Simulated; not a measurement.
## MgAu (Pm-3m): heat capacity C_V against temperature, fitted and tested on a withheld row

The database entry behind the starting cell differs from later determinations by our own check (0.1 to 0.3 % short, probably kX units), so it need not match the best structure at ambient conditions.

System: MgAu (Pm-3m), 1 Mg and 1 Au in the cell. Cell as run: a = 3.259, b = 3.259, c = 3.259 Å, angles 90.0, 90.0, 90.0°, 2 atoms. From the study “MgAu (Pm-3m): from the cell to its phonons”.

Method: DFT PBEsol, scalar-relativistic, plane waves, PAW. Settings shared by all rows: cutoff 420 eV, 12×12×12 k-mesh, 4×4×4 q-mesh, Methfessel-Paxton occupations, smearing width 0.15 eV. The phonon runs are without spin polarisation, although the cell has an odd electron count. Spin-orbit coupling is left out, which can matter for the heavy elements here. These are harmonic frequencies at zero temperature: anharmonic shifts, linewidths and thermal expansion are left out.

Harmonic thermodynamic functions per atom, from the density of states. Interpolated from a 4×4×4 q mesh.

Computed values, one withheld:

```csv
temperature (K),heat capacity C_V (J/mol-atom/K)
0,0.00
50,10.83
100,17.02
200,22.16
300,23.61
400,24.17
500,?
600,24.59
700,24.68
800,24.74
900,24.79
1000,24.82
```

Q: Fit the rows given and predict the heat capacity C_V at temperature = 500 K.

**Law.** At high temperature the harmonic heat capacity approaches 3R as C_V = 3R (1 − Θ²/20T² + b/T⁴), a parabola in 1/T², with Θ the second-moment Debye temperature. Only rows above 0.85 × 3R are used. In symbols, C_V = c0 + c1 w + c2 w², w = 10⁴/T², with heat capacity C_V in J/mol-atom/K.

**Fit.** Least squares on 8 rows gives c0 = 24.941, c1 = -12.7097 and c2 = 6.3485.

```csv
temperature (K),w,computed,fit,computed − fit
200,0.25,22.16,22.160,0.000
300,0.11111,23.61,23.607,0.003
400,0.0625,24.17,24.171,-0.001
600,0.027778,24.59,24.593,-0.003
700,0.020408,24.68,24.684,-0.004
800,0.015625,24.74,24.744,-0.004
900,0.012346,24.79,24.785,0.005
1000,0.01,24.82,24.815,0.005
```

The intercept, 24.94, stands against 3R = 24.94 J/(mol K). From the linear term, Θ = √(−20 × 10⁴ c1 / c0) = 319 K.

**Prediction.** At temperature = 500 K, w = 0.04, so the law predicts 24.443 J/mol-atom/K. The computed value is 24.44 J/mol-atom/K, within one unit of its last digit of the prediction. The row lies between fitted rows, so this is an interpolation. The miss is of the size of the rounding of the printed values.

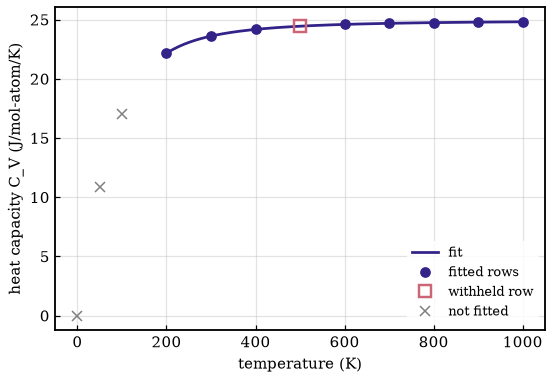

The rows, the fitted law and the withheld row.

Run time: 4.7 min on 4 threads of Arm Neoverse V1, shared host (DFPT phonons, PBEsol, MgAu, 2 atoms, k-mesh 12×12×12, cutoff 420 eV, q-mesh 4×4×4).

[Logs are printed without paths, hosts, clocks, repeated set-up lines and the standing remarks that a program may print on its own settings, such as how far it seeks lower states.]

[Hosts, paths, dates, database ids (printed as entryN), source tags and the programs' standing remarks are cut or masked in the printed files.]
